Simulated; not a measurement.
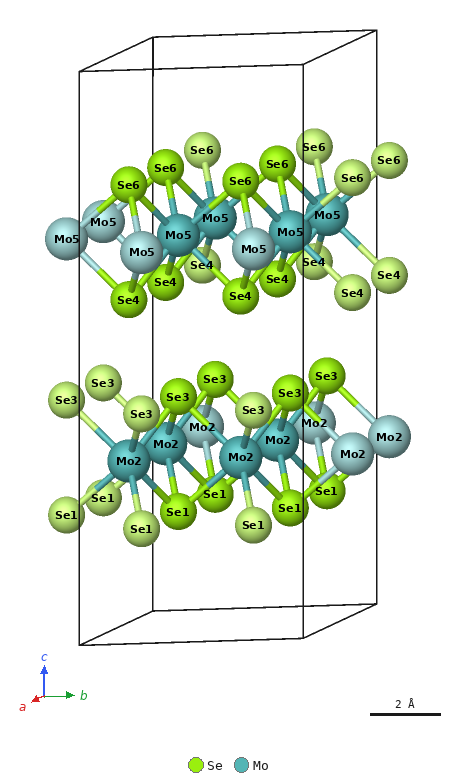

*The input geometry (ball-and-stick view of the 2 × 2 repeat of the cell, with the vacuum cut short, seen slightly off an axis; neighbours outside the cell are drawn fainter; atoms are numbered from 1 in the order of the input).*

Near neighbours in the crystal (not all of them lie inside the picture): Se has 3 Mo at 2.53 Å; Mo has 6 Se at 2.53 Å.

MoSe₂: geometry relaxation (part 1 of 3)

The run: geometry relaxation of MoSe₂ (slab, 6 atoms in the cell). Method and program: DFT LDA, scalar-relativistic, plane waves, PAW, no spin polarisation.

The structure derives from a Materials Project entry. Figures and captions count atoms from 1; the log counts them from 0 in places.

Log:
```
Engine: dft, aarch64-unknown-linux-gnu
Pseudopotentials: kind: paw
Pseudopotential: Se, paw, valence charge 16, recommended cutoff 420 eV (normal), Se.paw
Pseudopotential: Mo, paw, valence charge 14, recommended cutoff 420 eV (normal), Mo.paw
Functional definition: SPW92
  exchange = slater_x
  correlation = pw_c
Crystal: 6 atoms, lattice volume = 423.175 Å³
Basis set: ecut = 420 eV, 8431 PW (Γ)
Bands: 56, of which v1, the nominal top of the filled ones, is band 46 counted from 1 (45 counted from 0)
Symmetry: 12 space group operations
Space group: P-3m1 (ITA 164), of the structure as read, at distance tolerance 7.5e-5 Å
k-points: 12 of 81
Non-local potential: Se, projectors of the file, l = 0: 2, l = 1: 2, l = 2: 3, l = 3: 1
Non-local potential: Mo, projectors of the file, l = 0: 3, l = 1: 2, l = 2: 2, l = 3: 1
PAW form: soft (Blöchl's): semilocal exchange-correlation on the pseudo side does not see the compensation charge
PAW frozen core: Se, regenerated for the run's functional, and the local potential with it (the file was generated under x = pbe(κ = 0.804, μ = 0.2195149727645171), c = pbe(β = 0.06672455060314922))
PAW frozen core: Mo, regenerated for the run's functional, and the local potential with it (the file was generated under x = pbe(κ = 0.804, μ = 0.2195149727645171), c = pbe(β = 0.06672455060314922))
PAW one-centre angular grid: Se, 590 points (default); XC on 64 Gauss nodes
PAW one-centre angular grid: Mo, 590 points (default); XC on 64 Gauss nodes
Initial density: superposition of atomic densities (neutral atoms: chi_scale 0, normalization atom), corrected by the library's trained network
Initial wavefunctions: pseudopotential atomic-orbital guess
Functional: x = slater, c = lda
SCF iter   1: F=—  HF=-31222.968334 eV  |F-HF|=—  |Δ(HF+E_count)|=         —  Δρ=4.17e-3  dr2=1.79e-1  ethr=1.77e-3  ⟨swp⟩=14.3  Hψ=3873  notcnv=0  defer=1
preconditioner: auto → Resta (q_TF=auto, 2.116 Å⁻¹)  ε∞=2.6  [insulator: Δε(μ)=1.110 eV  Ē_g=8.453 eV  σ=0.020 eV  W_gap=1.00  n_scr=30 (ndim 8)  ℏωp=10.8 eV  f_vac=0.708  D(μ)=0.00/eV (n_scr^D=0)  ε∞_Penn≈2.6  vacuum switching on, ρ_ref=5.2e-3 e/Å³]
SCF iter   2: F=—  HF=-31222.982074 eV  |F-HF|=—  |Δ(HF+E_count)|=   1.37e-2  Δρ=3.43e-3  dr2=3.93e-1  ethr=1.94e-4  ⟨swp⟩=4.2  Hψ=1611  notcnv=0  defer=24
SCF iter   3: F=—  HF=-31222.950228 eV  |F-HF|=—  |Δ(HF+E_count)|=   3.18e-2  Δρ=1.89e-3  dr2=4.81e-3  ethr=1.94e-4  ⟨swp⟩=3.0  Hψ=1011  notcnv=0  defer=24
SCF iter   4: F=—  HF=-31222.951217 eV  |F-HF|=—  |Δ(HF+E_count)|=   9.89e-4  Δρ=3.53e-4  dr2=1.82e-3  ethr=5.23e-6  ⟨swp⟩=3.5  Hψ=1552  notcnv=0  defer=24
SCF iter   5: F=—  HF=-31222.951048 eV  |F-HF|=—  |Δ(HF+E_count)|=   1.69e-4  Δρ=2.15e-4  dr2=3.48e-4  ethr=1.97e-6  ⟨swp⟩=2.9  Hψ=990  notcnv=0  defer=24
SCF iter   6: F=—  HF=-31222.951021 eV  |F-HF|=—  |Δ(HF+E_count)|=   2.66e-5  Δρ=9.85e-5  dr2=9.68e-5  ethr=3.78e-7  ⟨swp⟩=3.8  Hψ=1328  notcnv=0  defer=24
SCF iter   7: F=—  HF=-31222.950931 eV  |F-HF|=—  |Δ(HF+E_count)|=   9.05e-5  Δρ=5.14e-5  dr2=2.80e-5  ethr=1.05e-7  ⟨swp⟩=2.0  Hψ=733  notcnv=0  defer=24
SCF iter   8: F=—  HF=-31222.950931 eV  |F-HF|=—  |Δ(HF+E_count)|=   5.03e-7  Δρ=1.26e-5  dr2=1.49e-6  ethr=3.04e-8  ⟨swp⟩=2.6  Hψ=909  notcnv=0  defer=24
SCF iter   9: F=—  HF=-31222.950931 eV  |F-HF|=—  |Δ(HF+E_count)|=   2.47e-7  Δρ=3.44e-6  dr2=1.69e-7  ethr=1.62e-9  ⟨swp⟩=2.6  Hψ=1016  notcnv=0  defer=24
SCF iter  10: F=-31222.950931 eV  HF=-31222.950931 eV  |F-HF|=6.92e-9  |Δ(HF+E_count)|=   6.97e-9  Δρ=8.66e-7  dr2=8.26e-9  ethr=1.09e-10  ⟨swp⟩=27.2  Hψ=6317  notcnv=0
SCF 1 converged in 10 iterations: F = -31222.950931 eV  dr2 = 8.26e-9
  greatest PAW one-centre occupation: 1.000 electrons in one spin orbital (limit 2), on the Se atom at site 3 (counted from 0), in its partial waves of l = 2
relax step   1: F+E_penalty+E_count = -31222.95093149 eV  Δ(F+E_penalty+E_count) = +0.000e0 eV  max|allowed force component| = 5.310e-1 eV/Å  Δτ_max = 0.0000 Å  P = -4.982 N/m  Ω = 423.175 Å³  fix = [c, alpha, beta]  reactions: c -0.000 N/m  (10 SCF iters, dr2 threshold 1.00e-7 eV, accepted)
Crystal: 6 atoms, lattice volume = 410.926 Å³
Basis set: ecut = 420 eV, 8203 PW (Γ)
Initial density: handed on by an earlier stage of this run
Initial wavefunctions: those handed on with the density
iter 1 solved again at ethr=6.71e-5 eV; its pass at ethr=3.10e-3 eV (dr2=6.17e-2 eV) is discarded
SCF iter   1: F=—  HF=-31222.981562 eV  |F-HF|=—  |Δ(HF+E_count)|=         —  Δρ=2.33e-3  dr2=6.23e-2  ethr=6.71e-5  ⟨swp⟩=4.4  Hψ=3911  notcnv=0
preconditioner: auto → Resta (q_TF=auto, 2.126 Å⁻¹)  ε∞=2.6  [insulator: Δε(μ)=1.245 eV  Ē_g=8.742 eV  σ=0.020 eV  W_gap=1.00  n_scr=30 (ndim 8)  ℏωp=11.0 eV  f_vac=0.710  D(μ)=0.00/eV (n_scr^D=0)  ε∞_Penn≈2.6  vacuum switching on, ρ_ref=5.5e-3 e/Å³]
SCF iter   2: F=—  HF=-31222.979665 eV  |F-HF|=—  |Δ(HF+E_count)|=   1.90e-3  Δρ=2.32e-3  dr2=5.52e-2  ethr=6.71e-5  ⟨swp⟩=3.7  Hψ=1231  notcnv=0
SCF iter   3: F=—  HF=-31222.972439 eV  |F-HF|=—  |Δ(HF+E_count)|=   7.23e-3  Δρ=6.82e-4  dr2=2.11e-3  ethr=5.99e-5  ⟨swp⟩=3.0  Hψ=1099  notcnv=0
SCF iter   4: F=—  HF=-31222.971906 eV  |F-HF|=—  |Δ(HF+E_count)|=   5.32e-4  Δρ=1.39e-4  dr2=1.48e-4  ethr=2.30e-6  ⟨swp⟩=3.5  Hψ=1315  notcnv=0
SCF iter   5: F=—  HF=-31222.971855 eV  |F-HF|=—  |Δ(HF+E_count)|=   5.10e-5  Δρ=1.02e-4  dr2=4.29e-4  ethr=1.61e-7  ⟨swp⟩=3.2  Hψ=1282  notcnv=0
SCF iter   6: F=—  HF=-31222.971822 eV  |F-HF|=—  |Δ(HF+E_count)|=   3.36e-5  Δρ=3.02e-5  dr2=4.15e-6  ethr=1.61e-7  ⟨swp⟩=2.7  Hψ=882  notcnv=0
SCF iter   7: F=-31222.971822 eV  HF=-31222.971822 eV  |F-HF|=1.87e-8  |Δ(HF+E_count)|=   4.67e-7  Δρ=5.73e-6  dr2=3.07e-7  ethr=6.52e-10  ⟨swp⟩=18.2  Hψ=7640  notcnv=0
SCF 2 converged in 7 iterations: F = -31222.971822 eV  dr2 = 3.07e-7
  greatest PAW one-centre occupation: 1.000 electrons in one spin orbital (limit 2), on the Se atom at site 5 (counted from 0), in its partial waves of l = 2
relax step   2: F+E_penalty+E_count = -31222.97182233 eV  Δ(F+E_penalty+E_count) = -2.089e-2 eV  max|allowed force component| = 5.107e-1 eV/Å  Δτ_max = 0.0485 Å  P = +3.363 N/m  Ω = 410.926 Å³  energy of the carried Pulay correction = +6.375e-4 eV  fix = [c, alpha, beta]  reactions: c +0.000 N/m  (7 SCF iters, dr2 threshold 6.00e-7 eV, accepted)
Crystal: 6 atoms, lattice volume = 412.934 Å³
Basis set: ecut = 420 eV, 8227 PW (Γ)
iter 1 solved again at ethr=2.19e-5 eV; its pass at ethr=3.10e-3 eV (dr2=2.01e-2 eV) is discarded
SCF iter   1: F=—  HF=-31223.001748 eV  |F-HF|=—  |Δ(HF+E_count)|=         —  Δρ=1.74e-3  dr2=1.84e-2  ethr=2.19e-5  ⟨swp⟩=4.2  Hψ=3245  notcnv=0
preconditioner: auto → Resta (q_TF=auto, 2.124 Å⁻¹)  ε∞=2.6  [insulator: Δε(μ)=1.164 eV  Ē_g=8.637 eV  σ=0.020 eV  W_gap=1.00  n_scr=30 (ndim 8)  ℏωp=11.0 eV  f_vac=0.710  D(μ)=0.00/eV (n_scr^D=0)  ε∞_Penn≈2.6  vacuum switching on, ρ_ref=5.4e-3 e/Å³]
SCF iter   2: F=—  HF=-31223.000778 eV  |F-HF|=—  |Δ(HF+E_count)|=   9.70e-4  Δρ=1.29e-3  dr2=1.91e-2  ethr=2.00e-5  ⟨swp⟩=3.2  Hψ=1217  notcnv=0
SCF iter   3: F=—  HF=-31222.998685 eV  |F-HF|=—  |Δ(HF+E_count)|=   2.09e-3  Δρ=6.47e-4  dr2=1.83e-3  ethr=2.00e-5  ⟨swp⟩=3.1  Hψ=1161  notcnv=0
SCF iter   4: F=—  HF=-31222.998398 eV  |F-HF|=—  |Δ(HF+E_count)|=   2.87e-4  Δρ=2.03e-4  dr2=1.02e-3  ethr=1.99e-6  ⟨swp⟩=3.3  Hψ=1187  notcnv=0
SCF iter   5: F=—  HF=-31222.998301 eV  |F-HF|=—  |Δ(HF+E_count)|=   9.78e-5  Δρ=8.72e-5  dr2=3.66e-5  ethr=1.10e-6  ⟨swp⟩=3.0  Hψ=1047  notcnv=0
SCF iter   6: F=—  HF=-31222.998215 eV  |F-HF|=—  |Δ(HF+E_count)|=   8.61e-5  Δρ=3.19e-5  dr2=3.11e-6  ethr=3.98e-8  ⟨swp⟩=3.7  Hψ=1274  notcnv=0
SCF iter   7: F=-31222.998215 eV  HF=-31222.998215 eV  |F-HF|=1.85e-8  |Δ(HF+E_count)|=   3.24e-8  Δρ=7.42e-6  dr2=1.80e-7  ethr=6.52e-10  ⟨swp⟩=20.6  Hψ=8000  notcnv=0
SCF 3 converged in 7 iterations: F = -31222.998215 eV  dr2 = 1.80e-7
relax step   3: F+E_penalty+E_count = -31222.99821456 eV  Δ(F+E_penalty+E_count) = -2.639e-2 eV  max|allowed force component| = 8.452e-2 eV/Å  Δτ_max = 0.0439 Å  P = +0.323 N/m  Ω = 412.934 Å³  energy of the carried Pulay correction = +5.317e-4 eV  fix = [c, alpha, beta]  reactions: c +0.000 N/m  (7 SCF iters, dr2 threshold 6.00e-7 eV, accepted)
Crystal: 6 atoms, lattice volume = 416.032 Å³
Basis set: ecut = 420 eV, 8275 PW (Γ)
iter 1 solved again at ethr=2.33e-6 eV; its pass at ethr=3.10e-3 eV (dr2=2.14e-3 eV) is discarded
SCF iter   1: F=—  HF=-31222.999873 eV  |F-HF|=—  |Δ(HF+E_count)|=         —  Δρ=7.39e-4  dr2=2.10e-3  ethr=2.33e-6  ⟨swp⟩=4.2  Hψ=3814  notcnv=0
preconditioner: auto → Resta (q_TF=auto, 2.122 Å⁻¹)  ε∞=2.6  [insulator: Δε(μ)=1.179 eV  Ē_g=8.612 eV  σ=0.020 eV  W_gap=1.00  n_scr=30 (ndim 8)  ℏωp=10.9 eV  f_vac=0.710  D(μ)=0.00/eV (n_scr^D=0)  ε∞_Penn≈2.6  vacuum switching on, ρ_ref=5.4e-3 e/Å³]
SCF iter   2: F=—  HF=-31222.999465 eV  |F-HF|=—  |Δ(HF+E_count)|=   4.08e-4  Δρ=3.48e-4  dr2=1.34e-3  ethr=2.28e-6  ⟨swp⟩=3.0  Hψ=1055  notcnv=0
SCF iter   3: F=—  HF=-31222.999483 eV  |F-HF|=—  |Δ(HF+E_count)|=   1.73e-5  Δρ=2.96e-4  dr2=2.06e-3  ethr=1.45e-6  ⟨swp⟩=3.0  Hψ=1105  notcnv=0
SCF iter   4: F=—  HF=-31222.999303 eV  |F-HF|=—  |Δ(HF+E_count)|=   1.80e-4  Δρ=6.83e-5  dr2=1.28e-5  ethr=1.45e-6  ⟨swp⟩=2.7  Hψ=910  notcnv=0
SCF iter   5: F=—  HF=-31222.999219 eV  |F-HF|=—  |Δ(HF+E_count)|=   8.43e-5  Δρ=3.26e-5  dr2=1.17e-5  ethr=1.40e-8  ⟨swp⟩=4.0  Hψ=1444  notcnv=0
SCF iter   6: F=—  HF=-31222.999217 eV  |F-HF|=—  |Δ(HF+E_count)|=   1.43e-6  Δρ=1.12e-5  dr2=5.69e-7  ethr=1.27e-8  ⟨swp⟩=2.2  Hψ=843  notcnv=0
SCF iter   7: F=-31222.999217 eV  HF=-31222.999217 eV  |F-HF|=1.60e-8  |Δ(HF+E_count)|=   1.88e-8  Δρ=3.33e-6  dr2=4.43e-8  ethr=4.85e-10  ⟨swp⟩=19.8  Hψ=6952  notcnv=0
SCF 4 converged in 7 iterations: F = -31222.999217 eV  dr2 = 4.43e-8
relax step   4: F+E_penalty+E_count = -31222.99921712 eV  Δ(F+E_penalty+E_count) = -1.003e-3 eV  max|allowed force component| = 2.461e-2 eV/Å  Δτ_max = 0.0193 Å  P = -0.436 N/m  Ω = 416.032 Å³  energy of the carried Pulay correction = +3.695e-4 eV  fix = [c, alpha, beta]  reactions: c -0.000 N/m  (7 SCF iters, dr2 threshold 4.46e-7 eV, accepted)
Crystal: 6 atoms, lattice volume = 414.349 Å³
Basis set: ecut = 420 eV, 8251 PW (Γ)
iter 1 solved again at ethr=1.15e-5 eV; its pass at ethr=3.10e-3 eV (dr2=1.06e-2 eV) is discarded
SCF iter   1: F=—  HF=-31223.002289 eV  |F-HF|=—  |Δ(HF+E_count)|=         —  Δρ=1.72e-3  dr2=9.80e-3  ethr=1.15e-5  ⟨swp⟩=3.8  Hψ=3356  notcnv=0
preconditioner: auto → Resta (q_TF=auto, 2.123 Å⁻¹)  ε∞=2.6  [insulator: Δε(μ)=1.225 eV  Ē_g=8.621 eV  σ=0.020 eV  W_gap=1.00  n_scr=30 (ndim 8)  ℏωp=10.9 eV  f_vac=0.708  D(μ)=0.00/eV (n_scr^D=0)  ε∞_Penn≈2.6  vacuum switching on, ρ_ref=5.4e-3 e/Å³]
SCF iter   2: F=—  HF=-31223.000717 eV  |F-HF|=—  |Δ(HF+E_count)|=   1.57e-3  Δρ=8.16e-4  dr2=8.44e-3  ethr=1.07e-5  ⟨swp⟩=3.3  Hψ=1084  notcnv=0
SCF iter   3: F=—  HF=-31223.000541 eV  |F-HF|=—  |Δ(HF+E_count)|=   1.76e-4  Δρ=7.10e-4  dr2=8.99e-3  ethr=9.17e-6  ⟨swp⟩=3.5  Hψ=1200  notcnv=0
SCF iter   4: F=—  HF=-31222.999750 eV  |F-HF|=—  |Δ(HF+E_count)|=   7.91e-4  Δρ=1.28e-4  dr2=5.48e-5  ethr=9.17e-6  ⟨swp⟩=3.2  Hψ=1100  notcnv=0
SCF iter   5: F=—  HF=-31222.999646 eV  |F-HF|=—  |Δ(HF+E_count)|=   1.03e-4  Δρ=7.12e-5  dr2=7.47e-5  ethr=5.96e-8  ⟨swp⟩=4.8  Hψ=1786  notcnv=0
SCF iter   6: F=—  HF=-31222.999638 eV  |F-HF|=—  |Δ(HF+E_count)|=   8.01e-6  Δρ=2.06e-5  dr2=6.78e-6  ethr=5.96e-8  ⟨swp⟩=2.0  Hψ=806  notcnv=0
SCF iter   7: F=—  HF=-31222.999638 eV  |F-HF|=—  |Δ(HF+E_count)|=   1.30e-7  Δρ=6.24e-6  dr2=9.29e-7  ethr=7.37e-9  ⟨swp⟩=3.5  Hψ=1296  notcnv=0
SCF iter   8: F=—  HF=-31222.999638 eV  |F-HF|=—  |Δ(HF+E_count)|=   2.35e-8  Δρ=2.74e-6  dr2=1.90e-7  ethr=1.01e-9  ⟨swp⟩=2.9  Hψ=1379  notcnv=0
SCF iter   9: F=-31222.999638 eV  HF=-31222.999638 eV  |F-HF|=2.31e-9  |Δ(HF+E_count)|=   3.64e-8  Δρ=4.92e-7  dr2=3.86e-9  ethr=1.33e-10  ⟨swp⟩=17.6  Hψ=6068  notcnv=0
SCF 5 converged in 9 iterations: F = -31222.999638 eV  dr2 = 3.86e-9
relax step   5: F+E_penalty+E_count = -31222.99963825 eV  Δ(F+E_penalty+E_count) = -4.211e-4 eV  max|allowed force component| = 2.122e-2 eV/Å  Δτ_max = 0.0316 Å  P = -0.041 N/m  Ω = 414.349 Å³  energy of the carried Pulay correction = +4.574e-4 eV  fix = [c, alpha, beta]  reactions: c -0.000 N/m  (9 SCF iters, dr2 threshold 1.22e-7 eV, accepted)
Crystal: 6 atoms, lattice volume = 414.492 Å³
iter 1 solved again at ethr=2.75e-6 eV; its pass at ethr=3.10e-3 eV (dr2=2.53e-3 eV) is discarded
```

The LDA cell relaxation behind this (6 atoms in its input) took 36 s of wall time on 4 threads of Arm Neoverse V2, with a peak memory of 0.99 GiB. Launch command: `dft run input.yaml --threads 4 --pin off --max-ram 10240MiB --backend cpu --events-out ev --progress --plain --runs-dir out`. The host was shared, so the time is rough. The program was a development build.
